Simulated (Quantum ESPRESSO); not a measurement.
# Monolayer T-CdI2: surface electronic structure, part 3 of 3

Aim: the bands that angle-resolved photoemission would see on monolayer T-CdI2, and the vacuum level. Spin–orbit coupling is left out of the bands unless a step names it.

Quantum ESPRESSO 7.5; DFT, PBEsol, plane waves, ultrasoft GBRV pseudopotentials, scalar-relativistic.

So far, gap on the k-mesh (eV): step 2 (relaxation) 2.48.

## Step 5: Bands by layer

The bands are solved at chosen points on the fixed potential, and their plane-wave coefficients give each state's share by layer.

Contents of bands.in:

```
&control
  calculation = 'bands'
  prefix = 'pes'
  outdir = './tmp'
  pseudo_dir = './pp'
  verbosity = 'high'
/
&system
  ibrav = 0
  nat = 3
  ntyp = 2
  ecutwfc = 40.0
  ecutrho = 200.0
  occupations = 'smearing'
  nbnd = 21
  smearing = 'fd'
  degauss = 0.00147
/
&electrons
  conv_thr = 1.8e-08
  mixing_beta = 0.3
  electron_maxstep = 120
  mixing_mode = 'local-TF'
  diago_full_acc = .true.
/
ATOMIC_SPECIES
I 126.9045 i_pbesol_v1.uspp.F.UPF
Cd 112.4140 cd_pbesol_v1.uspp.F.UPF
CELL_PARAMETERS angstrom
 4.244000150 0.000000000 0.000000000
 -2.122000080 3.675410230 0.000000000
 0.000000000 0.000000000 18.418527770
ATOMIC_POSITIONS crystal
I 0.333333330 0.666666670 0.591561560
Cd 0.000000000 0.000000000 0.500000000
I 0.666666670 0.333333330 0.408438440
K_POINTS crystal
48
 0.33333333 0.33333333 0.00000000 1
 0.31666667 0.31666667 0.00000000 1
 0.30000000 0.30000000 0.00000000 1
 0.28333333 0.28333333 0.00000000 1
 0.26666667 0.26666667 0.00000000 1
 0.25000000 0.25000000 0.00000000 1
 ! [... 40 more points ...]
 0.36666667 0.26666667 0.00000000 1
 0.35000000 0.30000000 0.00000000 1
```

The run is started by

```console
$ OMP_NUM_THREADS=1 mpirun -n 4 pw.x -nk 4 -in bands.in > bands.out
```

Output:

```text
[banner, memory and clock lines left out]
Program PWSCF v.7.5 starts

          URL

     Atomic positions and unit cell read from directory:
     ./tmp/pes.save/

     Message from routine setup:
     using ibrav=0 with symmetry is DISCOURAGED, use correct ibrav instead

     G-vector sticks info

     bravais-lattice index     =            0
     lattice parameter (alat)  =       8.0200  a.u.
     unit-cell volume          =    1938.7987 (a.u.)^3
     number of atoms/cell      =            3
     number of atomic types    =            2
     number of electrons       =        26.00
     number of Kohn-Sham states=           21
     kinetic-energy cutoff     =      40.0000  Ry
     charge density cutoff     =     200.0000  Ry
     Exchange-correlation= SLA  PW   PSX  PSC
                           (   1   4  10   8   0   0   0)

     celldm(1)=   8.019998  celldm(2)=   0.000000  celldm(3)=   0.000000
     celldm(4)=   0.000000  celldm(5)=   0.000000  celldm(6)=   0.000000

     crystal axes: (cart. coord. in units of alat)
               a(1) = (   1.000000   0.000000   0.000000 )
               a(2) = (  -0.500000   0.866025   0.000000 )
               a(3) = (   0.000000   0.000000   4.339898 )

     reciprocal axes: (cart. coord. in units 2 pi/alat)
               b(1) = (  1.000000  0.577351 -0.000000 )
               b(2) = (  0.000000  1.154701  0.000000 )
               b(3) = (  0.000000 -0.000000  0.230420 )

     PseudoPot. # 1 for I  read from file:
     ./pp/i_pbesol_v1.uspp.F.UPF
     Pseudo is Ultrasoft + core correction, Zval =  7.0
     Generated by new atomic code, or converted to UPF format
     Using radial grid of  893 points,  6 beta functions with:
                l(1) =   0
                l(2) =   0
                l(3) =   1
                l(4) =   1
                l(5) =   2
                l(6) =   2
     Q(r) pseudized with  8 coefficients,  rinner =    1.500   1.500   1.500
                                                       1.500   1.500

     PseudoPot. # 2 for Cd read from file:
     ./pp/cd_pbesol_v1.uspp.F.UPF
     Pseudo is Ultrasoft + core correction, Zval = 12.0
     Generated by new atomic code, or converted to UPF format
     Using radial grid of  889 points,  6 beta functions with:
                l(1) =   0
                l(2) =   0
                l(3) =   1
                l(4) =   1
                l(5) =   2
                l(6) =   2
     Q(r) pseudized with  6 coefficients,  rinner =    1.000   1.000   1.000
                                                       1.000   1.000

     atomic species   valence    mass     pseudopotential
     I                 7.00   126.90450     I ( 1.00)
     Cd               12.00   112.41400     Cd( 1.00)

     12 Sym. Ops., with inversion, found

                                    s                        frac. trans.

      isym =  1     identity

 cryst.   s( 1) = (     1          0          0      )
                  (     0          1          0      )
                  (     0          0          1      )

 cart.    s( 1) = (  1.0000000 -0.0000000  0.0000000 )
                  (  0.0000000  1.0000000  0.0000000 )
                  (  0.0000000  0.0000000  1.0000000 )

      isym =  2     180 deg rotation - cart. axis [1,0,0]

 cryst.   s( 2) = (     1          0          0      )
                  (    -1         -1          0      )
                  (     0          0         -1      )

 cart.    s( 2) = (  1.0000000  0.0000000  0.0000000 )
                  (  0.0000000 -1.0000000  0.0000000 )
                  (  0.0000000  0.0000000 -1.0000000 )

      isym =  3     120 deg rotation - cryst. axis [0,0,1]

 cryst.   s( 3) = (     0          1          0      )
                  (    -1         -1          0      )
                  (     0          0          1      )

 cart.    s( 3) = ( -0.5000000 -0.8660258  0.0000000 )
                  (  0.8660250 -0.5000000  0.0000000 )
                  (  0.0000000  0.0000000  1.0000000 )

      isym =  4     120 deg rotation - cryst. axis [0,0,-1]

 cryst.   s( 4) = (    -1         -1          0      )
                  (     1          0          0      )
                  (     0          0          1      )

 cart.    s( 4) = ( -0.5000000  0.8660258  0.0000000 )
                  ( -0.8660250 -0.5000000  0.0000000 )
                  (  0.0000000  0.0000000  1.0000000 )

      isym =  5     180 deg rotation - cryst. axis [0,1,0]

 cryst.   s( 5) = (    -1         -1          0      )
[...]
cart.    s( 5) = ( -0.5000000 -0.8660258  0.0000000 )
[...]
isym =  6     180 deg rotation - cryst. axis [1,1,0]

 cryst.   s( 6) = (     0          1          0      )
[...]
cart.    s( 6) = ( -0.5000000  0.8660258  0.0000000 )
[...]
isym =  7     inversion

 cryst.   s( 7) = (    -1          0          0      )
[...]
cart.    s( 7) = ( -1.0000000  0.0000000  0.0000000 )
[...]
isym =  8     inv. 180 deg rotation - cart. axis [1,0,0]

 cryst.   s( 8) = (    -1          0          0      )
[...]
cart.    s( 8) = ( -1.0000000 -0.0000000  0.0000000 )
[...]
isym =  9     inv. 120 deg rotation - cryst. axis [0,0,1]

 cryst.   s( 9) = (     0         -1          0      )
[...]
cart.    s( 9) = (  0.5000000  0.8660258  0.0000000 )
[...]
isym = 10     inv. 120 deg rotation - cryst. axis [0,0,-1]

 cryst.   s(10) = (     1          1          0      )
[...]
cart.    s(10) = (  0.5000000 -0.8660258  0.0000000 )
[...]
isym = 11     inv. 180 deg rotation - cryst. axis [0,1,0]

 cryst.   s(11) = (     1          1          0      )
                  (     0         -1          0      )
                  (     0          0          1      )

 cart.    s(11) = (  0.5000000  0.8660258  0.0000000 )
                  (  0.8660250 -0.5000000  0.0000000 )
                  (  0.0000000  0.0000000  1.0000000 )

      isym = 12     inv. 180 deg rotation - cryst. axis [1,1,0]

 cryst.   s(12) = (     0         -1          0      )
                  (    -1          0          0      )
                  (     0          0          1      )

 cart.    s(12) = (  0.5000000 -0.8660258  0.0000000 )
                  ( -0.8660250 -0.5000000  0.0000000 )
                  (  0.0000000  0.0000000  1.0000000 )

   Cartesian axes

     site n.     atom                  positions (alat units)
         1        I      tau(   1) = (  -0.0000000   0.5773500   2.5673168  )
[...]
k(   11) = (   0.1666667   0.2886753   0.0000000), wk =   0.0416667
        k(   12) = (   0.1500000   0.2598077   0.0000000), wk =   0.0416667
        k(   13) = (   0.1333333   0.2309402   0.0000000), wk =   0.0416667
        k(   14) = (   0.1166667   0.2020727   0.0000000), wk =   0.0416667
        k(   15) = (   0.1000000   0.1732052   0.0000000), wk =   0.0416667
        k(   16) = (   0.0833333   0.1443376   0.0000000), wk =   0.0416667
[...]
cryst. coord.
[...]
k(   41) = (   0.4666667   0.0666667   0.0000000), wk =   0.0416667
        k(   42) = (   0.4500000   0.1000000   0.0000000), wk =   0.0416667
        k(   43) = (   0.4333333   0.1333333   0.0000000), wk =   0.0416667
        k(   44) = (   0.4166667   0.1666667   0.0000000), wk =   0.0416667
        k(   45) = (   0.4000000   0.2000000   0.0000000), wk =   0.0416667
        k(   46) = (   0.3833333   0.2333333   0.0000000), wk =   0.0416667
        k(   47) = (   0.3666667   0.2666667   0.0000000), wk =   0.0416667
        k(   48) = (   0.3500000   0.3000000   0.0000000), wk =   0.0416667

     Dense  grid:    92509 G-vectors     FFT dimensions: (  40,  40, 160)

     Smooth grid:    66063 G-vectors     FFT dimensions: (  36,  36, 144)

     Dynamical RAM for                 wfc:       2.65 MB

     Dynamical RAM for     wfc (w. buffer):       2.65 MB

     Dynamical RAM for           str. fact:       2.82 MB

     Dynamical RAM for           local pot:       0.00 MB

     Dynamical RAM for          nlocal pot:       6.82 MB

     Dynamical RAM for                qrad:       2.27 MB

     Dynamical RAM for          rho,v,vnew:      10.09 MB

     Dynamical RAM for           G-vectors:       5.80 MB

     Dynamical RAM for          h,s,v(r/c):       0.08 MB

     Dynamical RAM for          <psi|beta>:       0.02 MB

     Dynamical RAM for                 psi:       5.31 MB

     Dynamical RAM for                hpsi:       5.31 MB

     Dynamical RAM for                spsi:       5.31 MB

     Dynamical RAM for      wfcinit/wfcrot:       5.32 MB

     Dynamical RAM for           addusdens:      67.40 MB

     Check: negative core charge=   -0.000002

     The potential is recalculated from file :
     ./tmp/pes.save/charge-density

     negative rho (up, down):  2.095E-02 0.000E+00
     Starting wfcs are   17 randomized atomic wfcs +    4 random wfcs

     Band Structure Calculation
     Davidson diagonalization with overlap

     Computing kpt #:     1  of    12 on this pool

     Computing kpt #:     2  of    12 on this pool

     Computing kpt #:     3  of    12 on this pool

     Computing kpt #:     4  of    12 on this pool

     Computing kpt #:     5  of    12 on this pool

     Computing kpt #:     6  of    12 on this pool

     Computing kpt #:     7  of    12 on this pool

     Computing kpt #:     8  of    12 on this pool

     Computing kpt #:     9  of    12 on this pool

     Computing kpt #:    10  of    12 on this pool

     Computing kpt #:    11  of    12 on this pool

     Computing kpt #:    12  of    12 on this pool

     ethr =  6.92E-11,  avg # of iterations = 57.2

     End of band structure calculation

          k = 0.3333 0.5774 0.0000 (  8268 PWs)   bands (ev):

   -13.8884 -13.8884  -9.8274  -9.8273  -9.7568  -9.7414  -9.7414  -6.3177
    -4.9200  -4.9200  -4.5940  -3.0873  -3.0873   0.6744   3.6728   3.6728
     5.1507   5.3374   5.7221   5.8535   5.8535

          k = 0.3167 0.5485 0.0000 (  8272 PWs)   bands (ev):

   -13.8932 -13.8870  -9.8357  -9.8252  -9.7619  -9.7442  -9.7296  -6.3179
    -4.9459  -4.9121  -4.5468  -3.1382  -3.0357   0.6722   3.6165   3.7214
     5.1071   5.2941   5.6995   5.8141   5.8825

          k = 0.3000 0.5196 0.0000 (  8292 PWs)   bands (ev):

   -13.9043 -13.8868  -9.8501  -9.8268  -9.7696  -9.7403  -9.7174  -6.3155
    -5.0005  -4.8761  -4.4416  -3.1905  -2.9826   0.6702   3.5415   3.7765
     5.0066   5.2067   5.6548   5.6933   5.8984

          k = 0.2833 0.4907 0.0000 (  8284 PWs)   bands (ev):

   -13.9224 -13.8879  -9.8675  -9.8299  -9.7755  -9.7365  -9.7080  -6.3061
    -5.0444  -4.8186  -4.3146  -3.2396  -2.9328   0.6729   3.4622   3.8266
     4.8798   5.1063   5.5351   5.5562   5.8982

          k = 0.2667 0.4619 0.0000 (  8286 PWs)   bands (ev):

   -13.9478 -13.8905  -9.8853  -9.8334  -9.7804  -9.7343  -9.7036  -6.2867
    -5.0628  -4.7469  -4.1788  -3.2800  -2.8899   0.6830   3.3908   3.8589
     4.7460   4.9982   5.3869   5.3938   5.8560

          k = 0.2500 0.4330 0.0000 (  8294 PWs)   bands (ev):

   -13.9803 -13.8945  -9.9018  -9.8368  -9.7850  -9.7341  -9.7049  -6.2555
    -5.0501  -4.6682  -4.0400  -3.3056  -2.8568   0.7017   3.3353   3.8593
     4.6150   4.8826   5.2015   5.2727   5.7235

          k = 0.2333 0.4041 0.0000 (  8298 PWs)   bands (ev):

   -14.0194 -13.9000  -9.9164  -9.8400  -9.7898  -9.7359  -9.7122  -6.2127
    -5.0041  -4.5883  -3.9017  -3.3102  -2.8351   0.7289   3.2995   3.8164
     4.4882   4.7656   5.0100   5.1903   5.5406

          k = 0.2167 0.3753 0.0000 (  8296 PWs)   bands (ev):

   -14.0641 -13.9069  -9.9287  -9.8434  -9.7948  -9.7398  -9.7245  -6.1600
    -4.9245  -4.5108  -3.7672  -3.2897  -2.8254   0.7641   3.2835   3.7278
     4.3586   4.6493   4.8447   5.1324   5.3493

          k = 0.2000 0.3464 0.0000 (  8274 PWs)   bands (ev):

[...]
4.2145   4.5240   4.7272   5.1048   5.1684

          k = 0.1833 0.3175 0.0000 (  8278 PWs)   bands (ev):

[...]
4.0544   4.3840   4.6627   5.0097   5.1080

          k = 0.1667 0.2887 0.0000 (  8270 PWs)   bands (ev):

[...]
3.8923   4.2345   4.6289   4.8924   5.1198

          k = 0.1500 0.2598 0.0000 (  8266 PWs)   bands (ev):

[...]
3.7514   4.0841   4.5740   4.8560   5.1007

          k = 0.1333 0.2309 0.0000 (  8268 PWs)   bands (ev):

[...]
3.6543   3.9398   4.4771   4.9038   5.0309

          k = 0.1167 0.2021 0.0000 (  8262 PWs)   bands (ev):

[...]
3.5973   3.8071   4.3569   4.9274   4.9947

          k = 0.1000 0.1732 0.0000 (  8242 PWs)   bands (ev):

[...]
3.5570   3.6911   4.2208   4.8111   5.1015

          k = 0.0833 0.1443 0.0000 (  8230 PWs)   bands (ev):

[...]
3.5198   3.5977   4.0781   4.6939   5.2068

[...]
k = 0.4667 0.3464 0.0000 (  8286 PWs)   bands (ev):

[...]
3.8689   4.2872   5.7107   5.7460   6.0820

          k = 0.4500 0.3753 0.0000 (  8292 PWs)   bands (ev):

[...]
3.9467   4.1417   5.7481   5.7852   6.1926

          k = 0.4333 0.4041 0.0000 (  8294 PWs)   bands (ev):

[...]
4.0219   4.1241   5.7968   5.8263   6.2637

          k = 0.4167 0.4330 0.0000 (  8294 PWs)   bands (ev):

[...]
4.1664   4.3034   5.8506   5.8642   6.1913

          k = 0.4000 0.4619 0.0000 (  8302 PWs)   bands (ev):

   -13.9121 -13.9012  -9.8903  -9.8484  -9.7679  -9.7435  -9.6681  -6.3526
    -5.2262  -4.6170  -4.2236  -3.1436  -2.9478   0.5305   3.4915   3.7260
     4.3743   4.5346   5.8896   5.8929   6.0806

          k = 0.3833 0.4907 0.0000 (  8304 PWs)   bands (ev):

   -13.9021 -13.8974  -9.8699  -9.8384  -9.7657  -9.7485  -9.6869  -6.3367
    -5.1400  -4.7395  -4.3277  -3.1685  -2.9704   0.6046   3.6121   3.6611
     4.6322   4.7979   5.8668   5.8916   5.9917

          k = 0.3667 0.5196 0.0000 (  8292 PWs)   bands (ev):

   -13.8940 -13.8938  -9.8506  -9.8303  -9.7629  -9.7511  -9.7069  -6.3252
    -5.0488  -4.8338  -4.4435  -3.1617  -3.0016   0.6491   3.6342   3.6782
     4.8935   5.0631   5.7676   5.8697   5.9517

          k = 0.3500 0.5485 0.0000 (  8280 PWs)   bands (ev):

   -13.8907 -13.8890  -9.8356  -9.8260  -9.7594  -9.7492  -9.7262  -6.3192
    -4.9644  -4.8946  -4.5468  -3.1317  -3.0410   0.6695   3.6407   3.6965
     5.0871   5.2677   5.7148   5.8498   5.8924

     XML data file, pseudopotentials, collected wavefunctions

                                        0.00s GPU  (     725 calls)
```

Run time: 43 s. Hardware: 4 MPI ranks of Intel Xeon at 2.70GHz, shared host.

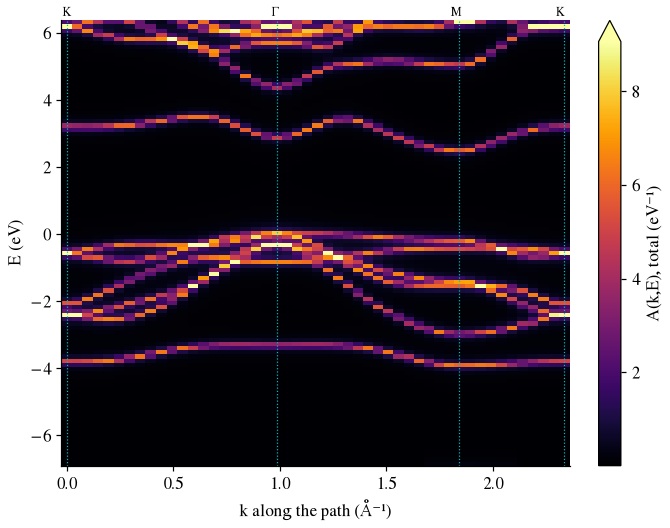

A(k,E), total over k along the path and E. Zero: valence-band maximum.

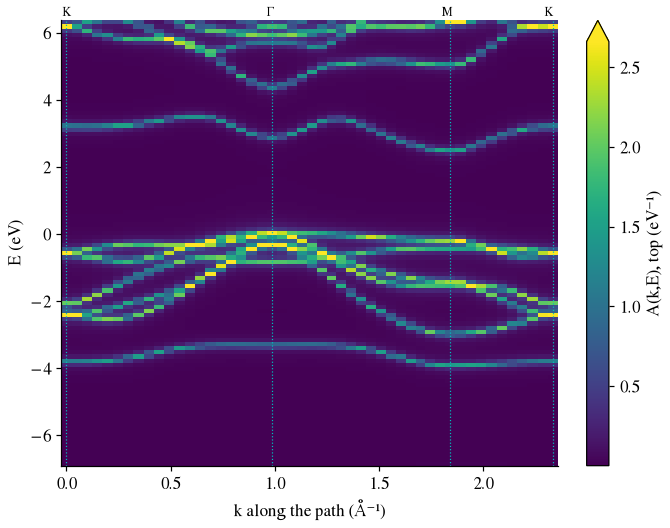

A(k,E), top over k along the path and E. Zero: valence-band maximum.

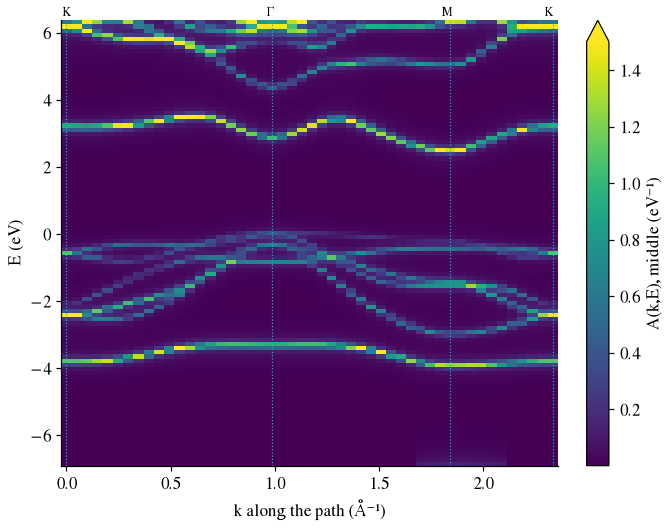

A(k,E), middle over k along the path and E. Zero: valence-band maximum.

Peaks of A(k,E) at the labelled points: for each region the eleven nearest the zero at most, each over 6 % of that point's highest, and the highest may be left out; weight and spread sum the levels within three half widths or 0.3 eV, so near peaks share levels. Peaks of the spectral function, the first 40 of 70 rows:

```csv
point,weight on,E (eV),A (1/eV),weight near the peak,rms spread of levels (eV)
K,total,-3.8,6.27,1,0
K,total,-2.4,12.78,2,0
K,total,-2.06,6.448,1,0
K,total,-0.56,12.72,2,0
K,total,3.2,6.371,1,0
K,total,6.2,12.7,2,0
K,top,-3.8,1.428,0.227,0
K,top,-2.4,3.783,0.59,0
K,top,-2.06,2.396,0.375,0
K,top,-0.56,4.239,0.667,0
K,top,3.2,1.723,0.27,0
K,top,6.2,3.188,0.502,0
K,middle,-3.8,1.377,0.22,0
K,middle,-2.4,1.954,0.309,0
K,middle,-0.56,1.118,0.176,0
K,middle,3.2,1.567,0.246,0
K,middle,6.2,3.646,0.574,0
Γ,total,-3.32,6.376,1,0
Γ,total,-0.82,6.5,1,0
Γ,total,-0.32,13.06,2,0
Γ,total,0,12.98,2,0
Γ,total,2.9,6.384,1,0
Γ,total,4.38,6.35,1,0
Γ,total,5.68,6.61,2,0.119
Γ,total,5.92,6.97,4,0.22
Γ,total,6.22,12.82,3,0.136
Γ,top,-3.32,1.554,0.244,0
Γ,top,-0.82,1.924,0.294,0
Γ,top,-0.32,4.623,0.708,0
Γ,top,0,4.746,0.732,0
Γ,top,2.9,1.414,0.221,0
Γ,top,4.38,1.72,0.271,0
Γ,top,5.68,1.057,0.473,0.111
Γ,top,5.92,2.127,0.805,0.199
Γ,top,6.22,2.16,0.653,0.144
Γ,middle,-3.32,1.726,0.271,0
Γ,middle,-0.82,0.693,0.108,0
Γ,middle,-0.32,0.678,0.103,0
Γ,middle,0,0.711,0.109,0
Γ,middle,2.9,1.373,0.215,0
```

States with weight above 0.08 nearest the zero at K of the zone, within the window kept, -7.1 to 6.3 eV (levels that the program groups as degenerate share a row):

| E (eV) | weight, total | weight, top | weight, middle |
| --- | --- | --- | --- |
| -3.80 | 1.00 | 0.23 | 0.22 |
| -2.40 | 2.00 | 0.59 | 0.31 |
| -2.07 | 1.00 | 0.38 | 0.02 |
| -0.57 | 2.00 | 0.67 | 0.18 |
| 3.19 | 1.00 | 0.27 | 0.25 |
| 6.19 | 2.00 | 0.50 | 0.57 |

States with weight above 0.08 nearest the zero at Γ of the zone, within the window kept, -7.1 to 6.3 eV (levels that the program groups as degenerate share a row):

| E (eV) | weight, total | weight, top | weight, middle |
| --- | --- | --- | --- |
| -3.33 | 1.00 | 0.24 | 0.27 |
| -0.82 | 1.00 | 0.29 | 0.11 |
| -0.32 | 2.00 | 0.71 | 0.10 |
| 0.00 | 2.00 | 0.73 | 0.11 |
| 2.90 | 1.00 | 0.22 | 0.21 |
| 4.38 | 1.00 | 0.27 | 0.12 |
| 5.68 | 1.00 | 0.15 | 0.02 |
| 5.92 | 1.00 | 0.32 | 0.03 |
| 6.21 | 2.00 | 0.33 | 0.68 |

States with weight above 0.08 nearest the zero at M of the zone, within the window kept, -7.1 to 6.3 eV (levels that the program groups as degenerate share a row):

```
E (eV)  weight, total  weight, top  weight, middle
 -7.09           1.00         0.07            0.60
 -3.91           1.00         0.24            0.21
 -2.97           1.00         0.32            0.11
 -1.53           1.00         0.30            0.14
 -1.42           1.00         0.32            0.10
 -0.42           1.00         0.30            0.11
 -0.18           1.00         0.40            0.02
  2.48           1.00         0.24            0.25
  5.05           1.00         0.29            0.12
  6.30           1.00         0.32            0.15
```

## Step 6: Results

```json
{"ionisation potential": "6.34 eV", "electron affinity (Kohn–Sham)": "3.86 eV"}
```

What this shows: The valence top of monolayer T-CdI2 lies 6.34 eV below the vacuum and the lowest empty level 3.86 eV. The gap on the path is indirect, from a point between Γ and M to M. The in-plane lattice is the parent's, not this functional's own, and band edges are sensitive to such strain. Spin–orbit coupling is left out, which matters for the heavy atoms here. The affinity uses the Kohn–Sham gap, which is too small, so the true affinity is lower and the true ionisation potential usually higher.

[Logs are printed without paths, hosts, clocks, repeated set-up lines and the standing remarks that a program may print on its own settings, such as how far it seeks lower states.]

[Hosts, paths, dates, database ids (printed as entryN), source tags and the programs' standing remarks are cut or masked in the printed files.]

[Maps of the electrostatic potential energy from the unnamed code leave out the sawtooth potential of an applied field or a dipole correction, so their vacuum need not be flat; work functions include it.]
